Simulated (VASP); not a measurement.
# NiSi seen along its three axes

NiSi (space group Pnma, No. 62), with a = 5.096 Å, b = 3.340 Å and c = 5.583 Å. This is the relaxed structure, by r²SCAN in VASP.

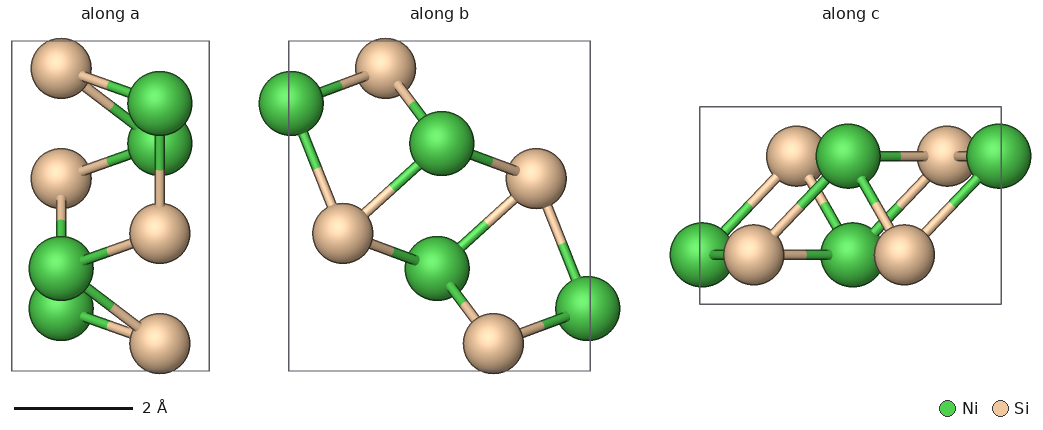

All three outlines are rectangles: b and c (3.34 by 5.58 Å) down a, a and c (5.10 by 5.58 Å) down b and a and b (5.10 by 3.34 Å) down c.

Cost of the run (VASP, cell relaxation, r2SCAN, spin-polarised, SiNi, 8 atoms, k-mesh 5×7×4, cutoff 400 eV): 4.4 min of wall time on 4 MPI ranks of Intel Xeon Platinum 8559C (Emerald Rapids), shared host.
